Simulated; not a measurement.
# V_O in CaO (Fm-3m): charge-transition levels and formation energies

Aim: at which Fermi levels does V_O in CaO (Fm-3m) change its charge? The model is a cell of 54 host atoms with 1 O taken out.

Program: an electronic-structure code. Level of theory: place-levels on r2SCAN runs: charge-transition levels and formation energies with image-charge correction and potential alignment at the atomic sites; PAW set soft_1. Results are calculated unless marked as measured.

**1. Starting point**

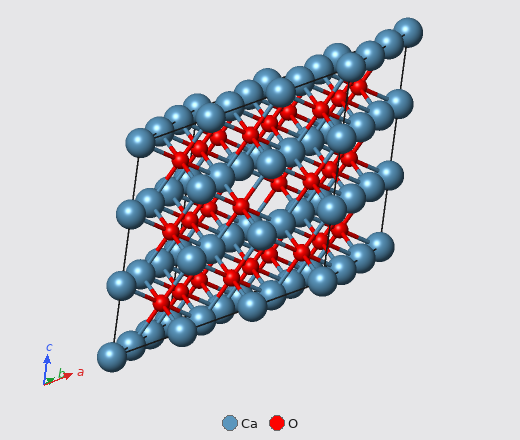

Start, viewed slightly off an axis; calcium blue, oxygen red. Bonds to atoms that aren't drawn are left out. Some periodic images of atoms are drawn too.

The cell holds 53 atoms: 27 Ca and 26 O. Cell: a = 10.325 Å, b = 10.325 Å, c = 10.325 Å, α = 60.0°, β = 60.0°, γ = 60.0°. It derives from CaO (space group Fm-3m). Nearest the centre at fractional (0.500, 0.500, 0.500): Ca28 at 2.43 Å, Ca32 at 2.43 Å, Ca44 at 2.43 Å, Ca34 at 2.43 Å, Ca50 at 2.43 Å, Ca46 at 2.43 Å, O12 at 3.44 Å, O16 at 3.44 Å.

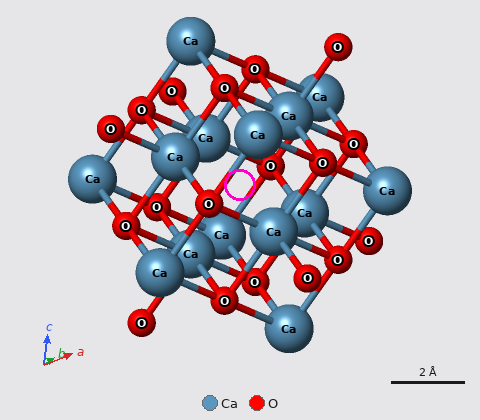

The atoms within 5 Å of the centre. A ring marks the centre wherever it is empty.

Screening for the image-charge correction: ε∞ = 3.85, ε0 = 16.67, computed on the host (DFPT, PBEsol, on the r2SCAN cell), and a cell off the functional's own equilibrium shifts the ionic part.

The relaxed host is scaled by +1.5 % along all axes; the dielectric constants are those of the unstrained host.

The cell's shortest repeat is 10.3 Å.

**2. Charge states**

Levels follow from differences of total energies between charge states, each relaxed by itself.

Each atom starts 0.05 Å or so off its site in a random direction: a symmetric start keeps its symmetry, and would miss off-centre moves and Jahn–Teller distortions. Forces are taken at one point at (¼, ¼, ¼). The cell holds 1 electron more than the neutral one, with a uniform background that keeps it neutral on the whole. The electron count is odd, so at least one spin is unpaired; this run locks the moment at 1 μB.

The sampling was tested on the host first: at the k-points planned (1x1x1 shifted 0.25 0.25 0.25) its energy lies 0.005 eV an atom from the dense-mesh value, under the bound of 0.02 eV set for this test; that bounds the host's error, not the defect's.

One state's input; the others differ in charge, spin, start and seed, and in occupations where the table says so.

Contents of qm1_M1.relax/input.yaml:

```yaml
crystal:
  lattice:
    - [0.0, 7.30097332, 7.30097332]
    - [7.30097332, 0.0, 7.30097332]
    - [7.30097332, 7.30097332, 0.0]
  atoms:
    - { symbol: Ca, position: [0.0, 0.0, 0.0] }
    - { symbol: O, position: [0.16666667, 0.16666667, 0.16666667] }
[... 6 atom lines left out ...]
    - { symbol: Ca, position: [0.0, 0.33333333, 0.33333333] }
    - { symbol: O, position: [0.16666667, 0.5, 0.5] }
[... 1 atom line left out ...]
    - { symbol: O, position: [0.16666667, 0.5, 0.83333333] }
[... 3 atom lines left out ...]
    - { symbol: O, position: [0.16666667, 0.83333333, 0.5] }
    - { symbol: Ca, position: [0.0, 0.66666667, 0.66666667] }
[... 4 atom lines left out ...]
    - { symbol: O, position: [0.5, 0.16666667, 0.5] }
[... 1 atom line left out ...]
    - { symbol: O, position: [0.5, 0.16666667, 0.83333333] }
[... 1 atom line left out ...]
    - { symbol: O, position: [0.5, 0.5, 0.16666667] }
[... 1 atom line left out ...]
    - { symbol: Ca, position: [0.33333333, 0.33333333, 0.66666667] }
    - { symbol: O, position: [0.5, 0.5, 0.83333333] }
[... 1 atom line left out ...]
    - { symbol: O, position: [0.5, 0.83333333, 0.16666667] }
    - { symbol: Ca, position: [0.33333333, 0.66666667, 0.33333333] }
    - { symbol: O, position: [0.5, 0.83333333, 0.5] }
    - { symbol: Ca, position: [0.33333333, 0.66666667, 0.66666667] }
[... 4 atom lines left out ...]
    - { symbol: O, position: [0.83333333, 0.16666667, 0.5] }
[... 3 atom lines left out ...]
    - { symbol: O, position: [0.83333333, 0.5, 0.16666667] }
    - { symbol: Ca, position: [0.66666667, 0.33333333, 0.33333333] }
    - { symbol: O, position: [0.83333333, 0.5, 0.5] }
    - { symbol: Ca, position: [0.66666667, 0.33333333, 0.66666667] }
[... 3 atom lines left out ...]
    - { symbol: Ca, position: [0.66666667, 0.66666667, 0.33333333] }
[... 2 atom lines left out ...]
    - { symbol: O, position: [0.83333333, 0.83333333, 0.83333333] }
  host:
    repeats: [3, 3, 3]
    atoms:
      - { symbol: Ca, position: [0.0, 0.0, 0.0] }
      - { symbol: O, position: [0.5, 0.5, 0.5] }
total_charge: -1
basis:
  ecutwfc: 500
  xc_grid: 2
hamiltonian:
  xc: r2scan
  pseudopotentials: { kind: paw, paw: { folder: soft_1 } }
kpoints:
  mp_grid: { grid: [1, 1, 1], shift: [0.25, 0.25, 0.25] }
magnetization:
  spin_polarized: true
  initial_magnetization: 1
  spin_locking: { lock_magnetization: hard }
scf:
  occupations: { method: fixed }
  max_iter: 60
output:
  forces: true
  charged_corrections:
    epsilon: 3.85
    static_epsilon: 16.67
    defect_position: [0.5, 0.5, 0.5]
relax:
  f_tol: 0.02
  max_steps: 80
  random_displacement: { amplitude: 0.05, seed: 8285 }
checkpoint:
  write: "../qm1_M1.relax.run"
  compress: false
  write_wavefunctions: true
  write_every: 100000
```

Run with:

```
dft run input.yaml --threads 4 --pin off --max-ram 15073MiB --backend cpu --events-out ev --progress --plain --runs-dir out
```

Defect states can disperse in a cell of this size, so the energy is taken again at a 2×2×2 shifted mesh, on the relaxed structure.

The run of this state that the levels use, under r2SCAN:

Contents of qm1_M1.point/input.yaml:

```yaml
crystal:
  checkpoint: "../qm1_M1.relax.run"
  host: checkpoint
total_charge: -1
basis:
  ecutwfc: 500
  xc_grid: 2
hamiltonian:
  xc: r2scan
  pseudopotentials: { kind: paw, paw: { folder: soft_1 } }
kpoints:
  mp_grid: { grid: [2, 2, 2], shift: [0.5, 0.5, 0.5] }
magnetization:
  spin_polarized: true
  initial_magnetization: 1
  spin_locking: { lock_magnetization: hard }
scf:
  occupations: { method: fermi_dirac, width: 0.01 }
  max_iter: 60
output:
  forces: true
  eigenvalues: true
  charged_corrections:
    epsilon: 3.85
    static_epsilon: 16.67
    defect_position: [0.5, 0.5, 0.5]
  eigenstates: { localisation: true }
  populations: true
  efg: {}
checkpoint:
  read: "../qm1_M1.relax.run"
  write: "../qm1_M1.point.run"
  compress: false
  write_wavefunctions: false
  write_every: 100000
```

Relaxations under r2SCAN at one point at (¼, ¼, ¼); times on 4 threads of Arm Neoverse V2, shared host:

```
charge  moment (μB)  occupations    outcome  steps  largest displacement against the far atoms (Å)     time
    −1            1        fixed  converged      5                                            0.08  3.1 min
     0            0        fixed  converged      4                                            0.07     67 s
    +1            1        fixed  converged      4                                            0.13  2.2 min
    +2            0        fixed  converged      5                                            0.21     71 s
```

Single points under r2SCAN at a 2×2×2 shifted mesh; times on 4 threads of Arm Neoverse V2, shared host:

```
charge  moment (μB)  occupations    outcome     time
    −1            1  fermi-dirac  converged  3.5 min
     0            0  fermi-dirac  converged     85 s
    +1            1  fermi-dirac  converged  3.5 min
    +2            0  fermi-dirac  converged     79 s
```

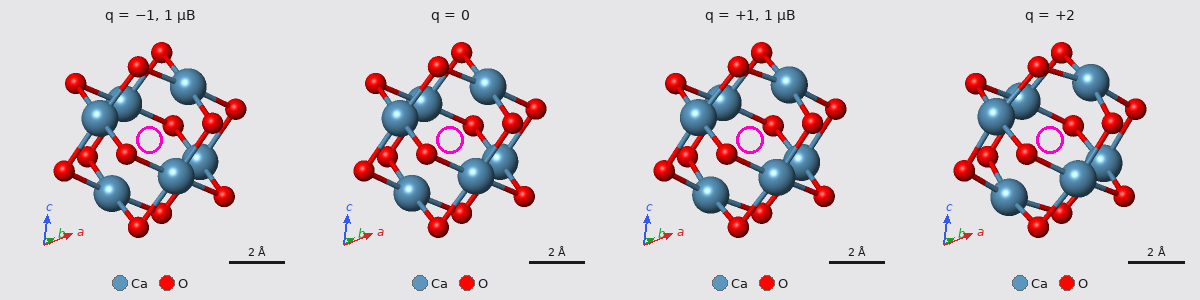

The structures near the centre after relaxation with r2SCAN, by charge. A ring marks the centre wherever it is empty.

Distances (Å) from the ideal centre to the nearest atoms after relaxation with r2SCAN:

```
charge  moment (μB)       1.       2.       3.       4.       5.       6.
    −1            1  Ca 2.50  Ca 2.51  Ca 2.51  Ca 2.51  Ca 2.51  Ca 2.52
     0            0  Ca 2.50  Ca 2.50  Ca 2.50  Ca 2.50  Ca 2.50  Ca 2.51
    +1            1  Ca 2.55  Ca 2.56  Ca 2.56  Ca 2.56  Ca 2.57  Ca 2.57
    +2            0  Ca 2.63  Ca 2.64  Ca 2.64  Ca 2.65  Ca 2.65  Ca 2.65
```

**3. place-levels, r2SCAN**

A charged cell interacts with its images and the background, and its potential has another zero than the host's. place-levels removes the first by a point-charge model, screened by the static dielectric constant since the ions have relaxed around the charge, and the second by comparing potentials at atoms far from the defect.

The host is a run of the defect-free crystal in the same cutoffs, grids and k-points, so that basis and sampling errors cancel in part in the differences. Its band edges come from a run of the primitive cell that searches the zone for them. Chemical potentials are energies per atom of O (O2 molecule), run with the same functional and cutoff.

Contents of levels.point.yaml:

```yaml
host:
  run: host.point.run
  levels_from: { run: edges.point.run }
states: [qm1_M1.point.run, q0.point.run, qp1_M1.point.run, qp2.point.run]
geometry_from:
  qm1_M1.point.run: qm1_M1.relax.run
  q0.point.run: q0.relax.run
  qp1_M1.point.run: qp1_M1.relax.run
  qp2.point.run: qp2.relax.run
chemical_potentials:
  O:
    energy: -565.989614
    dataset: <sha256 of the dataset>
epsilon: 3.85
static_epsilon: 16.67
vertical:
  - { from: qm1_M1.point.run, to: qm1_M1.point_neutral.run }
  - { from: qp1_M1.point.run, to: qp1_M1.point_neutral.run }
  - { from: qp2.point.run, to: qp2.point_neutral.run }
```

Run with:

```
dft place-levels levels.point.yaml -- --threads 4 --pin off --max-ram 15073MiB
```

Numbers of over 12 decimals in the logs are rounded to 6 here.

Log:

```text
[... repeated set-up lines and file paths are left out, and long positions are rounded to six places ...]
(+2/+1) 1.543 eV above the valence edge, 2.660 eV under the conduction edge
(+1/0) 3.184 eV above the valence edge, 1.019 eV under the conduction edge
(0/-1) 4.233 eV above the valence edge (+4.525 eV without the band-filling correction), in the conduction band
formation energy of charge +2: +2.395 eV with the Fermi level at the valence edge
formation energy of charge +1: +3.939 eV with the Fermi level at the valence edge
formation energy of charge 0: +7.123 eV with the Fermi level at the valence edge
formation energy of charge -1: +11.356 eV with the Fermi level at the valence edge
vertical -1 to 0: no energy, since no alignment is typed
  the change from vertical[0].from (qm1_M1.point.run) to vertical[0].to (qm1_M1.point_neutral.run): by its potential at epsilon 3.85 it stands at 0.003 0.997 0.994, with an rms radius of about 6.9 Å (4.0 4.0 4.0 Å across the planes of the cell's vectors); [...]
vertical +1 to 0: no energy, since no alignment is typed
  the change from vertical[1].from (qp1_M1.point.run) to vertical[1].to (qp1_M1.point_neutral.run): by its potential at epsilon 3.85 it stands at 0.500 0.501 0.500, with an rms radius of about 1.2 Å (0.7 0.7 0.7 Å across the planes of the cell's vectors); [...]
vertical +2 to 0: no energy, since no alignment is typed
  the change from vertical[2].from (qp2.point.run) to vertical[2].to (qp2.point_neutral.run): by its potential at epsilon 3.85 it stands at 0.499 0.500 0.499, with an rms radius of about 1.4 Å (0.8 0.8 0.8 Å across the planes of the cell's vectors); [...]
  edges by r2scan of host.levels_from (edges.point.run), its mesh sampled to repeats of 34.42 Å (the valence edge +0.089 eV and the conduction edge -0.221 eV from those of the host's own run), gap 4.203 eV; the host is sampled to repeats of 20.65 Å
  the defect's cells are sampled to repeats of 20.65 Å, like sampling
  charge +2: -64085.5364 eV with its correction of +0.422 eV, at epsilon 16.67, aligned at sites: -0.0603 eV, mean over 21 atomic sites at or beyond 5.16 Å from the defect at [0.5000, 0.5000, 0.5000], with +0.000000 for the charge's moments and without [...]
  charge +1: -64077.0377 eV with its correction of +0.059 eV, at epsilon 16.67, aligned at sites: -0.0770 eV, mean over 21 atomic sites at or beyond 5.16 Å from the defect at [0.5000, 0.5000, 0.5000], with +0.000000 for the charge's moments and without [...]
  charge 0: +0.000 eV for its dipole among its images, +0.000 omitted
  charge -1: -64055.4178 eV with its correction of +0.170 eV, at epsilon 16.67, aligned at sites: -0.0349 eV, mean over 21 atomic sites at or beyond 5.16 Å from the defect at [0.5000, 0.5000, 0.5000], with +0.000000 for the charge's moments and without [...]
  states[0] (qm1_M1.point.run): levels filled in part (TS 0.003 eV): its energy is of no whole electron's
  of states[3] (qp2.point.run): its alignment with the host at atomic sites is doubtful: the cell is too small to show whether the defect's potential has decayed: take a larger one
  of states[2] (qp1_M1.point.run): its alignment with the host at atomic sites is doubtful: the cell is too small to show whether the defect's potential has decayed: take a larger one; stability_check_not_made
  of states[1] (q0.point.run): its alignment with the host at atomic sites is doubtful: the cell is too small to show whether the defect's potential has decayed: take a larger one
  of states[0] (qm1_M1.point.run): it parts from the run at its places by a charge that spreads by about 4 Å along one vector (1.5 Å or more is wide), by its potential at epsilon 3.85, taken for that of held ions (one typed too small widens it), where the [...]
  vertical[0].from (qm1_M1.point.run): levels filled in part (TS 0.003 eV): its energy is of no whole electron's
  of vertical[0].from (qm1_M1.point.run): its moments are held at its close (magnetization.spin_locking), by a field of 0.089 eV a Bohr magneton, and its energy and levels are of the state that this holds: a run that lets them go can end lower; [...]
  of vertical[1].from (qp1_M1.point.run): stability_check_not_made
  vertical[2].to (qp2.point_neutral.run): levels filled in part (TS 0.005 eV): its energy is of no whole electron's
```

Wall time 0.41 s (4 threads of Arm Neoverse V2, shared host).

Levels between the charges placed, in eV above the valence top:

```
        gap (eV)  (+2/+1)  (+1/0)  (0/−1)
r2SCAN      4.20     1.54    3.18    4.23
```

Corrections by state:

```
charge  moment (μB)  image terms and alignment (eV)  band filling (eV)  ε used  over the lowest of its charge, as the program ranks them, band filling apart (eV)
    +2          0.0                           0.422                  -   16.67                                                                              0.000
    +1          1.0                           0.059                  -   16.67                                                                              0.000
     0          0.0                           0.000                  -       -                                                                              0.000
    −1          1.0                           0.170             -0.292   16.67                                                                              0.000
```

The charged structures listed were also run neutral, and place-levels reads from each pair, by the potential or the spins, how wide the charge is by which they differ; that can be the carrier of either run.

```
charge  rms radius (Å)  spread where it is widest against the cell (Å)  wide from (Å)  reading
    +2             1.4                                            0.78           1.46   narrow
    +1             1.2                                            0.69           1.46   narrow
    −1             6.9                                            4.02           1.46     wide
```

The neutral runs of these pairs need not share the spin of the lowest neutral state, and very wide values only mean spread over the cell.

From the program's caveats on the states, each cut to its opening words:

- charge +2, +1 (1 μB), 0, −1 (1 μB): its alignment with the host at atomic sites is doubtful: the cell is too small to show whether the defect's potential has decayed: take a larger one
- charge +1 (1 μB), −1 (1 μB): flagged: stability check not made
- charge −1 (1 μB): it parts from the run at its places by a charge that spreads by about 4 Å along one vector (1.5 Å or more is wide), by its potential at epsilon 3.85, taken for [...]
- charge −1 (1 μB): a band-filling correction moves a carrier to the host's band edge, which changes its energy by -0.292 eV
- charge −1 (1 μB): its moments are held at its close (magnetization.spin_locking), by a field of 0.089 eV a Bohr magneton, and its energy and levels are of the state that this [...]

Chemical potentials of the elements' reference phases, run alike. Formation energy by charge state (elemental references; gap 4.20 eV):

```
charge  at valence top (eV)  at conduction bottom (eV)  correction included (eV)
    +2                 2.40                      10.80                      0.42
    +1                 3.94                       8.14                      0.06
     0                 7.12                       7.12                      0.00
    −1                11.36                       7.15                     -0.12
```

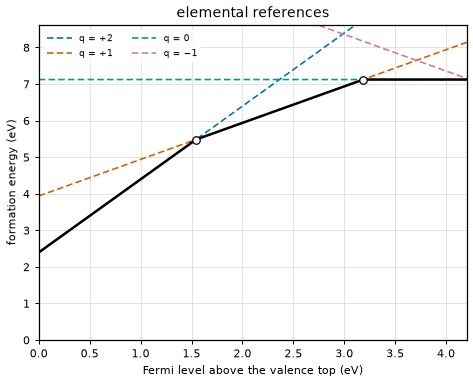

Formation energy against Fermi level; the thick line follows the lowest charge state and circles mark the transition levels.

The charge transition levels (eV, zero at the valence-band top of the host):

```
     conduction bottom  valence top
V_O               4.20         0.00
```

```
       level  energy (eV)
V_O  (+2/+1)         1.54
V_O   (+1/0)         3.18
V_O   (0/−1)         4.23
```

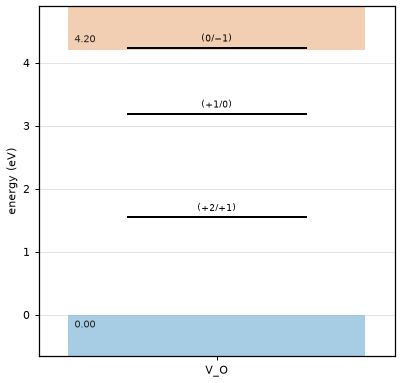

Charge transition levels. Shaded: valence and conduction bands.

**4. The same at the relaxations' own k-points**

The relaxations' own energies give the levels at their sampling, for comparison.

Contents of levels.relax_mesh.yaml:

```yaml
host:
  run: host.relax.run
  levels_from: { run: edges.relax.run }
states: [qm1_M1.relax.run, q0.relax.run, qp1_M1.relax.run, qp2.relax.run]
chemical_potentials:
  O:
    energy: -565.989614
    dataset: <sha256 of the dataset>
```

Run with:

```
dft place-levels levels.relax_mesh.yaml -- --threads 4 --pin off --max-ram 15073MiB
```

Log:

```text
(+2/+1) 1.508 eV above the valence edge, 2.695 eV under the conduction edge
(+1/0) 3.128 eV above the valence edge, 1.076 eV under the conduction edge
[...]
formation energy of charge +2: +2.362 eV with the Fermi level at the valence edge
formation energy of charge +1: +3.870 eV with the Fermi level at the valence edge
formation energy of charge 0: +6.998 eV with the Fermi level at the valence edge
formation energy of charge -1: +11.240 eV with the Fermi level at the valence edge
  edges by r2scan of host.levels_from (edges.relax.run), its mesh sampled to repeats of 34.42 Å (the valence edge +0.077 eV and the conduction edge -0.461 eV from those of the host's own run), gap 4.203 eV; the host is sampled to repeats of 10.33 Å
[... the lines on each state left out ...]
```

It took 0.15 s on 4 threads.

Levels between neighbouring charges, in eV above the valence top:

```
                        gap (eV)  (+2/+1)  (+1/0)  (0/−1)
one point at (¼, ¼, ¼)      4.20     1.51    3.13    4.24
  a 2×2×2 shifted mesh      4.20     1.54    3.18    4.23
```

Going from one point at (¼, ¼, ¼) to a 2×2×2 shifted mesh moves the levels that carry no band-filling term by up to 0.06 eV and formation energies against the elements by up to 0.13 eV; band-filling terms, which differ between samplings, are in these energies.

**5. Summary of results**

```json
{
  "gap of the host": "4.20 eV (r2SCAN)",
  "level (plus 2/plus 1)": "1.54 eV above the valence top",
  "level (plus 1/0)": "3.18 eV above the valence top",
  "level (0/minus 1)": "4.23 eV above the valence top, past the conduction bottom (4.53 eV above the valence top without the band-filling term)",
  "lowest of the charges placed, just above the valence top (0.02 eV)": "+2",
  "lowest of the charges placed, just below the conduction bottom (0.02 eV)": "0",
  "lowest formation energy at mid-gap of the charges run, elemental references": "6.04 eV"
}
```

**Reading.** Of the charges placed (−1, 0, +1 and +2), the lowest changes at 1.54 eV (+2/+1) and 3.18 eV (+1/0) above the valence top, in a gap of 4.20 eV. Charges above +2 were not placed, so these runs say nothing of levels that involve them. States placed: +2 at 0 μB; +1 at 1 μB; 0 at 0 μB; −1 at 1 μB. Other spin states or structures, where not listed, weren't placed. The program finds carriers beyond a band edge of the host and adds a band-filling term at charge −1 (-0.29 eV); steps to such a charge show no bound level, and a defect level inside a band would be read the same way. Going from one point at (¼, ¼, ¼) to a 2×2×2 shifted mesh moves the levels that carry no band-filling term by up to 0.06 eV and formation energies against the elements by up to 0.13 eV; band-filling terms, which differ between samplings, are in these energies. The program doubts the alignment of potentials for at least one state, a sign that the cell is small. Keep in mind: r2SCAN makes the gap too small and tends to spread out bound carriers; where a gas molecule sets a chemical potential or the host's formation energy, its binding is uncorrected.

[Logs are printed without paths, hosts, clocks, repeated set-up lines and the standing remarks that a program may print on its own settings, such as how far it seeks lower states.]

[Hosts, paths, dates, database ids (printed as entryN), source tags and the programs' standing remarks are cut or masked in the printed files.]

[Where a table of states has a column of steps, it counts the stored structures, which are thinned; the runs took as many ionic steps or more.]

[A defect's name tells the site on which it was built; relaxed atoms can leave that site.]

[For some hosts the program warned that the k-mesh of the response run may be too coarse for force constants and the static dielectric constant; such warnings are not shown here.]
